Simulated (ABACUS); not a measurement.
## Single-point calculation at one volume of an equation of state, with input and output: GaAs (part 1 of 2)

System: GaAs (F-43m, 2 atoms in the cell).
Method: Kohn-Sham DFT of a periodic cell, AM05, PseudoDojo NC SR 0.4 PBEsol stringent, no spin polarisation (ABACUS 3.10.1).

The structure derives from an entry of the Crystallography Open Database. It belongs to a series of runs on one base structure; here: volume scaled by 0.94.

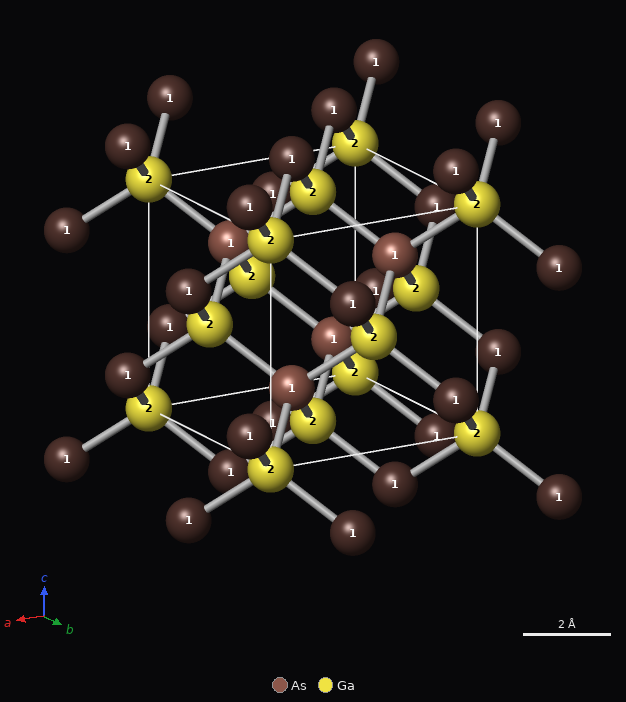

*The structure as given in the input (ball-and-stick view of the cell 4 times as large as that of the calculation, set on its symmetry axes, seen at an oblique angle; neighbours outside the cell are drawn fainter; atoms are numbered from 1 in the order of the input).*

Near neighbours in the crystal (not all of them lie inside the picture): As has 4 Ga at 2.40 Å; Ga has 4 As at 2.40 Å.

**Input**
```
INPUT_PARAMETERS
suffix              GaAs
calculation         scf
basis_type          pw
pseudo_dir          ./
symmetry            1
dft_functional      GGA_X_AM05+GGA_C_AM05
ecutwfc             114
pseudo_rcut         10
nspin               1
nbands              27
ks_solver           dav
smearing_method     fd
smearing_sigma      0.00367493
scf_thr             1e-08
scf_nmax            100
mixing_type         broyden
mixing_beta         0.7
cal_force           1
cal_stress          1
kpar                4
```

**File STRU**
```
ATOMIC_SPECIES
As 74.9216 As.upf
Ga 69.7230 Ga.upf

LATTICE_CONSTANT
1.8897261246

LATTICE_VECTORS
0.0000000000 2.7691429914 2.7691429914
2.7691429914 0.0000000000 2.7691429914
2.7691429914 2.7691429914 0.0000000000

ATOMIC_POSITIONS
Direct

As
0.0
1
0.7500000000 0.7500000000 0.7500000000 1 1 1

Ga
0.0
1
0.0000000000 0.0000000000 0.0000000000 1 1 1
```

**File KPT**
```
K_POINTS
0
Gamma
6 6 6 0 0 0
```

Launched with:
```bash
OMP_NUM_THREADS=1 mpirun -np 4 abacus > log
```

**Output**
```
ABACUS v3.10.1

               Atomic-orbital Based Ab-initio Computation at UStc

 ------------------------------------------------------------------------------------

 READING GENERAL INFORMATION
                           global_out_dir = OUT.GaAs/
                           global_in_card = INPUT
                               pseudo_dir = ./
                              orbital_dir =
                                    DSIZE = 4
                                    GSIZE = 1

 READING UNITCELL INFORMATION
                                    ntype = 2
                  lattice constant (Bohr) = 1.88973
              lattice constant (Angstrom) = 1

 READING ATOM TYPE 1
                               atom label = As
                      L=0, number of zeta = 1
                      L=1, number of zeta = 1
                      L=2, number of zeta = 1
             number of atom for this type = 1

 READING ATOM TYPE 2
                               atom label = Ga
                      L=0, number of zeta = 1
                      L=1, number of zeta = 1
                      L=2, number of zeta = 1
             number of atom for this type = 1

                        TOTAL ATOM NUMBER = 2
DIRECT COORDINATES
    atom                   x                   y                   z     mag                  vx                  vy                  vz
taud_As1            0.7500000000        0.7500000000        0.7500000000  0.0000        0.0000000000        0.0000000000        0.0000000000
taud_Ga1            0.0000000000        0.0000000000        0.0000000000  0.0000        0.0000000000        0.0000000000        0.0000000000

                          Volume (Bohr^3) = 286.591
                             Volume (A^3) = 42.4684

 Lattice vectors: (Cartesian coordinate: in unit of a_0)
                   +0            +2.76914            +2.76914
             +2.76914                  +0            +2.76914
             +2.76914            +2.76914                  +0
 Reciprocal vectors: (Cartesian coordinate: in unit of 2 pi/a_0)
            -0.180561           +0.180561           +0.180561
            +0.180561           -0.180561           +0.180561
            +0.180561           +0.180561           -0.180561
 The esolver type has been set to : ksdft_pw

                PAO radial cut off (Bohr) = 10

 Read in pseudopotential file is As.upf
                     pseudopotential type = NC
          exchange-correlation functional = PBESOL
                 nonlocal core correction = 1
                        valence electrons = 23
                                     lmax = 2
                           number of zeta = 5
                     number of projectors = 6
                           L of projector = 0
                           L of projector = 0
                           L of projector = 1
                           L of projector = 1
                           L of projector = 2
                           L of projector = 2
 XC functional updated to : GGA_X_AM05+GGA_C_AM05
          exchange-correlation functional = GGA_X_AM05+GGA_C_AM05
                PAO radial cut off (Bohr) = 10

 Read in pseudopotential file is Ga.upf
                     pseudopotential type = NC
          exchange-correlation functional = PBESOL
                 nonlocal core correction = 1
                        valence electrons = 21
                                     lmax = 2
                           number of zeta = 5
                     number of projectors = 6
                           L of projector = 0
                           L of projector = 0
                           L of projector = 1
                           L of projector = 1
                           L of projector = 2
                           L of projector = 2
 XC functional updated to : GGA_X_AM05+GGA_C_AM05
          exchange-correlation functional = GGA_X_AM05+GGA_C_AM05
     initial pseudo atomic orbital number = 26

 SETUP THE ELECTRONS NUMBER
            electron number of element As = 23
      total electron number of element As = 23
            electron number of element Ga = 21
      total electron number of element Ga = 21
            AUTOSET number of electrons:  = 44
                           occupied bands = 22
                                   NBANDS = 27
                                   NLOCAL = 18

%%%%%%%%%%%%%%%%%%%%%%%%%%%%%%%%%%%%%%%%%%%%%%%%%%%%%%%%%%%%%%%%%%%%%%%%%%%%%%%%%%%%%%%%%%%%%%%%%%%%%%%%%%
 Warning: the number of valence electrons in pseudopotential > 5 for As: [Ar] 3d10 4s2 4p3
 Warning: the number of valence electrons in pseudopotential > 3 for Ga: [Ar] 3d10 4s2 4p1
 Pseudopotentials with additional electrons can yield (more) accurate outcomes, but may be less efficient.
 If you're confident that your chosen pseudopotential is appropriate, you can safely ignore this warning.
%%%%%%%%%%%%%%%%%%%%%%%%%%%%%%%%%%%%%%%%%%%%%%%%%%%%%%%%%%%%%%%%%%%%%%%%%%%%%%%%%%%%%%%%%%%%%%%%%%%%%%%%%%

 SETUP THE PLANE WAVE BASIS
 energy cutoff for charge/potential (unit:Ry) = 456
            fft grid for charge/potential = [ 54, 54, 54 ]
                        fft grid division = [ 1, 1, 1 ]
        big fft grid for charge/potential = [ 54, 54, 54 ]
                                     nbxx = 157464
                                     nrxx = 157464

 SETUP PLANE WAVES FOR CHARGE/POTENTIAL
                    number of plane waves = 47183
                         number of sticks = 1723

 PARALLEL PW FOR CHARGE/POTENTIAL
     PROC   COLUMNS(POT)             PW
        1           1723          47183
 --------------- sum -------------------
        1           1723          47183
                            number of |g| = 424
                                  max |g| = 41.079
                                  min |g| = 0

----------- Double Check Mixing Parameters Begin ------------
mixing_type: broyden
mixing_beta: 0.7
mixing_gg0: 1
mixing_gg0_min: 0.1
mixing_ndim: 8
----------- Double Check Mixing Parameters End ------------

 LATTICE VECTORS: (CARTESIAN COORDINATE: IN UNIT OF A0)
                   +0            +2.76914            +2.76914
             +2.76914                  +0            +2.76914
             +2.76914            +2.76914                  +0
                       right hand lattice = 1
                                   NORM_A = 3.91616
                                   NORM_B = 3.91616
                                   NORM_C = 3.91616
                           ALPHA (DEGREE) = 60
                           BETA  (DEGREE) = 60
                           GAMMA (DEGREE) = 60

 The lattice vectors have been changed (STRU_SIMPLE.cif)

(for optimal symmetric configuration:)
                             BRAVAIS TYPE = 3
                     BRAVAIS LATTICE NAME = 03. Cubic F (face-centered)
                                    ibrav = 3
                                    IBRAV = 3
                                  BRAVAIS = FACE CENTERED CUBIC
                       LATTICE CONSTANT A = 5.53829
Original cell was already a primitive cell.
                        ROTATION MATRICES = 48
              PURE POINT GROUP OPERATIONS = 24
                   SPACE GROUP OPERATIONS = 24
                                       C2 = 3
                                       C3 = 8
                                       C4 = 0
                                       C6 = 0
                                       S1 = 6
                                       S3 = 0
                                       S4 = 6
                                       S6 = 0
                              POINT GROUP = T_d
                                       C2 = 3
                                       C3 = 8
                                       C4 = 0
                                       C6 = 0
                                       S1 = 6
                                       S3 = 0
                                       S4 = 6
                                       S6 = 0
               POINT GROUP IN SPACE GROUP = T_d

 SETUP K-POINTS
                                    nspin = 1
                   Input type of k points = Monkhorst-Pack(Gamma)
                                   nkstot = 216
                       right hand lattice = 1
(for reciprocal lattice: )
                             BRAVAIS TYPE = 2
                     BRAVAIS LATTICE NAME = 02. Cubic I (body-centered)
                                    ibrav = 2
                       right hand lattice = 1
(for k-lattice: )
                             BRAVAIS TYPE = 2
                     BRAVAIS LATTICE NAME = 02. Cubic I (body-centered)
                                    ibrav = 2
                       right hand lattice = 1
                        ROTATION MATRICES = 48
                               nkstot_ibz = 16
K-POINTS REDUCTION ACCORDING TO SYMMETRY
     IBZ    DIRECT_X    DIRECT_Y    DIRECT_Z  WEIGHT  ibz2bz
       1  0.00000000  0.00000000  0.00000000  0.0046       0
       2  0.16666667  0.16666667  0.16666667  0.0370       1
       3  0.33333333  0.33333333  0.33333333  0.0370       2
       4  0.50000000  0.50000000  0.50000000  0.0185       3
       5  0.16666667  0.16666667  0.00000000  0.0278       7
       6  0.33333333  0.33333333  0.16666667  0.1111       8
       7  0.50000000  0.50000000  0.33333333  0.1111       9
       8  0.50000000  0.33333333  0.33333333  0.1111      10
       9  0.33333333  0.16666667  0.16666667  0.0556      11
      10  0.33333333  0.33333333  0.00000000  0.0278      14
      11  0.50000000  0.50000000  0.16666667  0.1111      15
      12 -0.33333333  0.33333333  0.33333333  0.0556      16
      13  0.50000000  0.50000000  0.00000000  0.0139      21
      14  0.50000000  0.33333333  0.16666667  0.1111      51
      15  0.50000000  0.33333333 -0.33333333  0.1111      52
      16  0.50000000  0.33333333 -0.16666667  0.0556      58

                               nkstot now = 16
[... K-POINTS DIRECT COORDINATES: 16 rows ...]

           k-point number in this process = 4
       minimum distributed K point number = 4
[... stars of the k points ...]

[... K-POINTS CARTESIAN COORDINATES: 4 rows ...]

[... K-POINTS DIRECT COORDINATES: 4 rows ...]

 SETUP PLANE WAVES FOR WAVE FUNCTIONS
     energy cutoff for wavefunc (unit:Ry) = 114
              fft grid for wave functions = [ 54, 54, 54 ]
                    number of plane waves = 6855
                         number of sticks = 475

 PARALLEL PW FOR WAVE FUNCTIONS
     PROC   COLUMNS(POT)             PW
        1            475           6855
 --------------- sum -------------------
        1            475           6855

 SETUP NONLOCAL PSEUDOPOTENTIALS IN PLANE WAVE BASIS
 As non-local projectors:
 projector 1 L=0
 projector 2 L=0
 projector 3 L=1
 projector 4 L=1
 projector 5 L=2
 projector 6 L=2
 Ga non-local projectors:
 projector 1 L=0
 projector 2 L=0
 projector 3 L=1
 projector 4 L=1
 projector 5 L=2
 projector 6 L=2
      TOTAL NUMBER OF NONLOCAL PROJECTORS = 36

 Init Non-Local PseudoPotential table :
 Init Non-Local-Pseudopotential done.

                                     npwx = 5961

 Make real space PAO into reciprocal space.
       max mesh points in Pseudopotential = 1001
     dq(describe PAO in reciprocal space) = 0.01
                                    max q = 1286

 number of pseudo atomic orbitals for As is 5
WARNING: norm of atomic wavefunction # 5 of atomic type As is 0.999963, renormalized

 number of pseudo atomic orbitals for Ga is 5
WARNING: norm of atomic wavefunction # 4 of atomic type Ga is 0.999997, renormalized
WARNING: norm of atomic wavefunction # 5 of atomic type Ga is 0.998782, renormalized

 -------------------------------------------
 SELF-CONSISTENT
 -------------------------------------------
                                 init_chg = atomic

 PW ALGORITHM --------------- ION=   1  ELEC=   1--------------------------------

 Notice: Threshold on eigenvalues was too large.
 hsover_error=0.44 > DRHO=0.0532668
 Origin diag ethr = 0.01
 New diag ethr = 0.000121061

 Density error is 0.0534901417483
                          Error Threshold = 0.000121060933091
----------------------------------------------------------
     Energy           Rydberg                 eV
```
